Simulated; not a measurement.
# Charge state +1 of H_S in CaS (Fm-3m), part 2 of 2

Aim: the structure, spin and electronic states of H_S in CaS (Fm-3m) with charge +1. The model is a cell of 64 host atoms with 1 S taken out and 1 H put in.

Plane-wave PAW DFT, PBEsol; relaxation and single points of a defect supercell at fixed charge in a uniform background.

So far: The starting structure; Relaxation, PBEsol.

### 3. Levels and charges at this geometry

Level of this step: plane-wave PAW DFT, PBEsol; single point of a charged defect supercell on the structure relaxed with PBEsol.

This run also reports how far each state near the gap is spread.

qp1.point/input.yaml

```yaml
crystal:
  checkpoint: "../qp1.relax_smeared.run"
  host: checkpoint
total_charge: 1
basis:
  ecutwfc: 420
  xc_grid: 2
hamiltonian:
  xc: pbesol
kpoints:
  mp_grid: { grid: [1, 1, 1] }
scf:
  occupations: { method: fermi_dirac, width: 0.01 }
  max_iter: 60
output:
  forces: true
  eigenvalues: true
  charged_corrections:
    epsilon: 5.32
    static_epsilon: 11.01
    defect_position: [0.25, 0.5, 0.5]
  eigenstates: { localisation: true }
  populations: true
  band_densities: [{ bands: [v1, v1] }, { bands: [c1, c1] }]
  write_density: true
  write_potential: true
  volumetric_format: npy
checkpoint:
  read: "../qp1.relax_smeared.run"
  write: "../qp1.point.run"
  compress: false
  write_wavefunctions: false
  write_every: 100000
```

On the command line:

```
> dft run input.yaml --threads 4 --pin off --max-ram 7536MiB --backend cpu --events-out ev --progress --plain --runs-dir out
```

Numbers of over 12 decimals in the logs are rounded to 6 here.

The log of the run:

```text
[...]
Warning: the atoms were moved onto the symmetric positions of the space group found under crystal.symmetry.tolerance 1.0e-5 (fractional; [...]
Warning: checkpoint.read: the run can stay near the saved state's solution: 2 site(s) moved relative to the saved geometry (max |Δs| = 5.097e-6 fractional); [...]
crystal.checkpoint: the structure is that of <dir>, a `relax` run, at its step 8: its result, under pbesol at a charge of 1 e; 64 atoms read, 0 with a starting moment; crystal.structure_sha256 for this input is
[...]
Crystal: 64 atoms, lattice volume = 1430.078 Å³
Basis set: ecut = 420 eV, 28017 PW (Γ), exchange–correlation on 160×160×160 points (8 copies of the dense FFT grid, shifted against one another)
Bands: 317, of which v1, the nominal top of the filled ones, is band 253 counted from 1 (252 counted from 0)
Symmetry: 2 space group operations
[...]
k-points: 1
[...]
SCF iter   3: F=-84990.672440 eV  HF=-84990.672440 eV  |F-HF|=1.38e-8  |Δ(HF+E_count)|=   1.20e-8  Δρ=1.23e-6  dr2=7.47e-9  ethr=3.23e-12  ⟨swp⟩=5.0  Hψ=1507  notcnv=0
SCF 1 converged in 3 iterations: F = -84990.672440 eV  dr2 = 7.47e-9
[...]
SCF converged after 3 iterations
Free energy (F): -84990.672440 eV
[...]
Internal energy: -84990.672440 eV  (E = F + TS)
E sigma→0 (E₀):  -84990.672440 eV
Fermi energy:    7.205125 eV
[...]
--- Forces (eV/Å), atoms counted from 1 ---
  atom   1  Ca     0.00003561    -0.00005926    -0.00006887
  atom   2  Ca     0.00000185     0.00000830     0.00003026
  [... 9 atoms left out ...]
  atom  12  Ca     0.00000000     0.00034408     0.00002257
  [... 6 atoms left out ...]
  atom  19  Ca     0.00000000     0.00004822     0.00041790
  [... 5 atoms left out ...]
  atom  25  Ca     0.00000409     0.00008108     0.00003917
  [... 1 atom left out ...]
  atom  27  Ca     0.00000000     0.00003318     0.00049143
  atom  28  Ca     0.00000000     0.00037719     0.00003888
  atom  29  S     -0.00002132    -0.00002866    -0.00006654
  atom  30  S     -0.00003574    -0.00007354    -0.00006403
  atom  31  H      0.00000000    -0.00041715    -0.00016792
  atom  32  S      0.00000000    -0.00006402    -0.00006399
  [... 24 atoms left out ...]
  atom  57  Ca    -0.00000409     0.00008108     0.00003917
  [... 7 atoms left out ...]
  max |Σ_I F_I| component: 2.26e-5 eV/Å
--- Charged-cell corrections in eV (Makov–Payne, q = +1.000 e, ε = 5.320 of the electrons, 11.010 with the ions) ---
[...]
E_corr1          = +0.340823  (monopole, q²α_M/2εL)
  F Makov-Payne    = n/a  (the rows are of the electrons' constant alone; dft place-levels tells what screens the charge)
[...]
--- Band table (eV) ---
[...]
--- Löwdin populations: 64 sites ---
  site symbol       q [e]
     0     Ca      8.4298
     1     Ca      8.4306
  [... 9 atoms left out ...]
    11     Ca      8.4423
  [... 6 atoms left out ...]
    18     Ca      8.4423
  [... 5 atoms left out ...]
    24     Ca      8.4423
  [... 1 atom left out ...]
    26     Ca      8.4423
    27     Ca      8.4423
    28      S      7.2857
    29      S      7.2857
    30      H      1.5843
    31      S      7.2857
  [... 24 atoms left out ...]
    56     Ca      8.4423
  [... 7 atoms left out ...]
  spilling = 0.017455 (of n_electrons = 506.000000)
--- Band densities, each state counted as filled ---
  window                                       electrons  max residual (eV)  cut levels
  bands: [v1, v1]                               2.000000             1.2e-9           1
  bands: [c1, c1]                               2.000000             4.0e-6           1
```

Wall time 8.6 s (4 threads of AMD EPYC 9R45, shared host); peak memory 1.6 GiB; 31 s of CPU time.

States next to the filling edge at the first k-point, on the run's own zero (eigenstates.tsv). The participation number counts the atoms that a state is spread over, of 64; bands count from 0.

```
spin  band  energy (eV)  occupation  participation  largest share on  share
both   247        5.619        2.00           28.4               S40   0.05
both   248        5.619        2.00           28.4                S6   0.05
both   249        5.619        2.00           28.4                S5   0.05
both   250        6.103        2.00           32.9               S55   0.04
both   251        6.103        2.00           32.9               S47   0.04
both   252        6.103        2.00           32.9                S7   0.04
both   253        8.308        0.00           59.0              Ca44   0.02
both   254        8.308        0.00           59.0              Ca51   0.02
both   255        8.308        0.00           59.0               Ca3   0.02
both   256        9.078        0.00           40.7               Ca2   0.04
both   257        9.078        0.00           40.7               Ca2   0.04
```

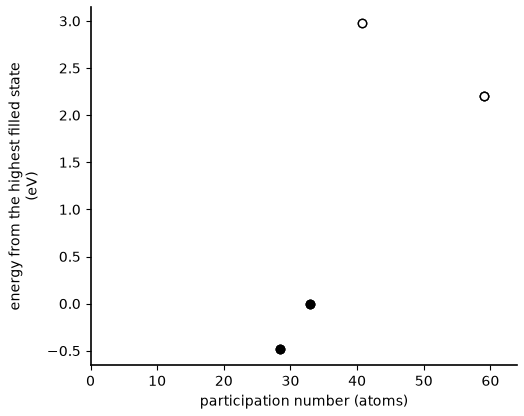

States next to the filling edge at the first k-point: energy against spread. Filled marks are occupied, open marks empty.

Under PBEsol at the zone centre alone, the highest filled state is spread over 33 of 64 atoms, and the lowest empty one, 2.21 eV above it, is spread over 59 of 64 atoms.

Löwdin populations of the atoms near the centre, and their excess over far atoms of the same element, which can also hold differences between inequivalent host sites (the log counts sites from 0):

```
atom  distance from the centre (Å)  electrons  excess
 H31                          0.01      1.584       -
Ca28                          2.87      8.442   0.013
Ca25                          2.87      8.442   0.013
Ca27                          2.88      8.442   0.013
Ca19                          2.88      8.442   0.013
Ca57                          2.88      8.442   0.013
Ca12                          2.88      8.442   0.013
 S30                          3.94      7.286   0.002
```

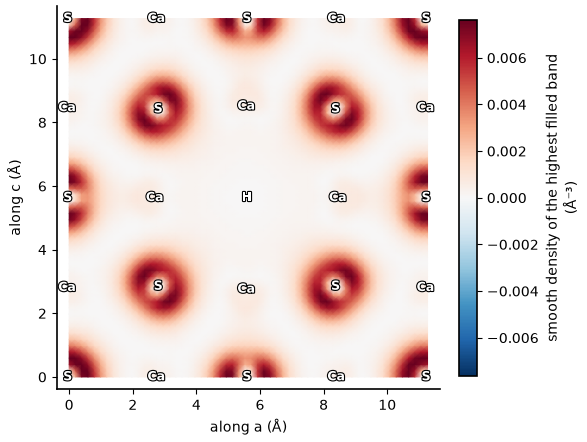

Smooth density of the highest filled band in the ac plane at fractional y = 0.500, through the centre, with atoms of Ca and S and H within 0.45 Å of it.

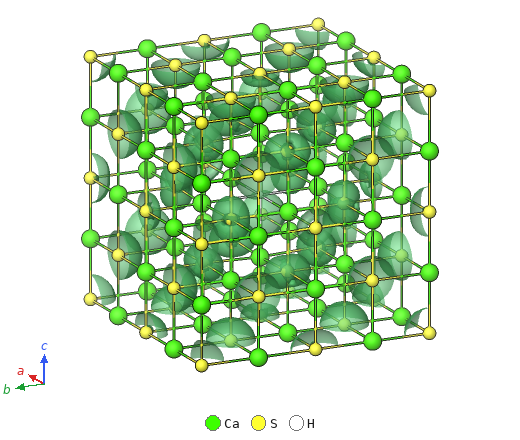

Surface of smooth density of the highest filled band = 0.0053 Å⁻³, which holds about 50 % of the integral of its size. H lies hidden behind other atoms in this view.

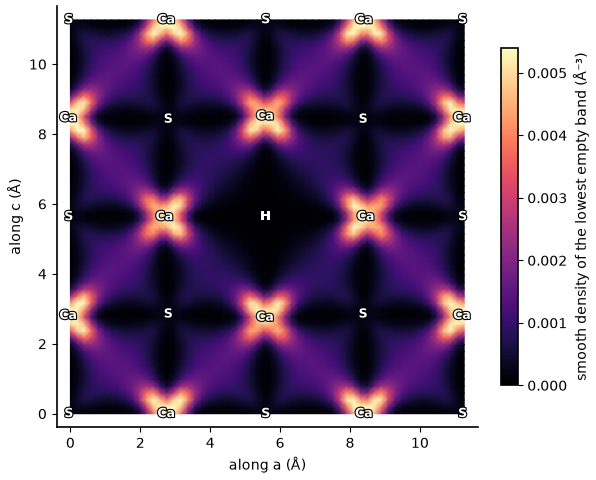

Smooth density of the lowest empty band in the ac plane at fractional y = 0.500, through the centre, with atoms of Ca and S and H within 0.45 Å of it.

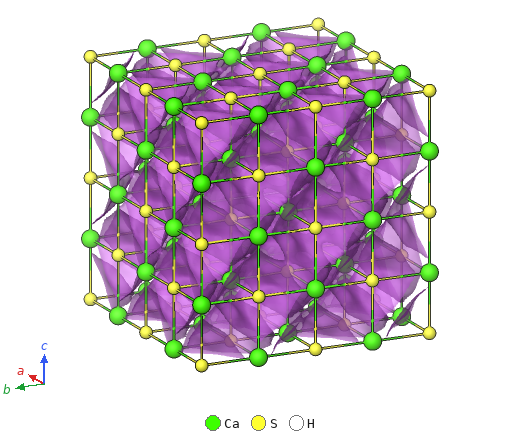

Surface of smooth density of the lowest empty band = 0.0013 Å⁻³, which holds about 70 % of the integral of its size. H lies hidden behind other atoms in this view.

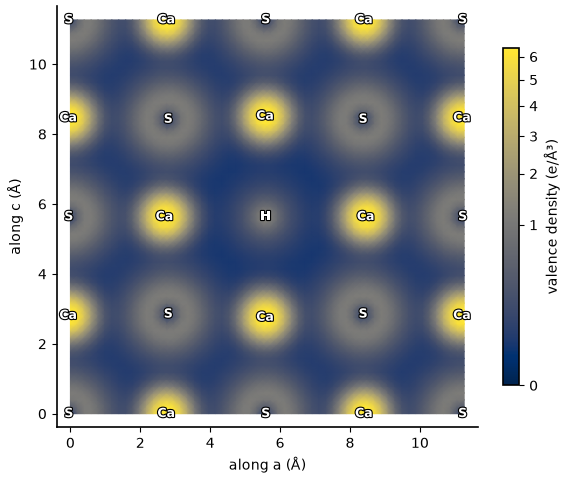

Valence density in the ac plane at fractional y = 0.500, through the centre, with atoms of Ca and S and H within 0.45 Å of it. It is the smooth field of the valence electrons, not physical close to the nuclei. The colour scale is stretched toward low values.

From the caveats of place-levels on the PBEsol run of this state at the zone centre alone, each cut to its opening words:

- charge +1: it parts from the run at its places by a charge that spreads by about 5 Å along one vector (2 Å or more is wide), by its potential at epsilon 5.32, taken for [...]
- charge +1: its only k-point is the zone centre, where a defect's energies can be off by tenths of an eV or more

### 4. Results

```
charge                                                                 : +1
total moment                                                           : none, the run has no spin polarisation
energy gained in the first finished relaxation of this state as set up : 0.61 eV, from the randomly displaced start
largest displacement from the ideal sites                              : 0.06 Å
neighbours of H31                                                      : Ca 2.88, Ca 2.88, Ca 2.88, Ca 2.88, Ca 2.88, Ca 2.88 Å
move of H31 off its site                                               : 0.00 Å
highest filled state at the first k-point                              : spread over 33 of 64 atoms
lowest empty state at the first k-point                                : 2.21 eV above it, spread over 59 of 64 atoms
```

What this shows: At charge +1 the cell relaxes by 0.61 eV from its start (a figure that depends in part on that start) in its first finished relaxation; after the last one (PBEsol) atoms stand up to 0.06 Å from the ideal sites; at the first k-point the highest filled state is spread over 33 of 64 atoms and the lowest empty one lies 2.21 eV above it. place-levels (PBEsol) holds charge +1 at 0 μB. The energy fell by 0.610 eV from the randomly displaced start; against the sites as typed, Ca12 ends farthest off, by 0.06 Å, once the mean shift is taken out. Against a neutral run at the same places, place-levels reads the difference in charge as wide (4.95 Å where it is widest against the cell, wide from 1.95 Å); the carrier so read can be that of either run. Keep in mind: sampling at the zone centre alone can move energies of charged and open-shell states by tenths of an eV or more in cells of this size; PBEsol makes the gap too small and tends to spread out bound carriers.

[Logs are printed without paths, hosts, clocks, repeated set-up lines and the standing remarks that a program may print on its own settings, such as how far it seeks lower states.]

[Hosts, paths, dates, database ids (printed as entryN), source tags and the programs' standing remarks are cut or masked in the printed files.]

[A defect's name tells the site on which it was built; relaxed atoms can leave that site.]

[For some hosts the program warned that the k-mesh of the response run may be too coarse for force constants and the static dielectric constant; such warnings are not shown here.]
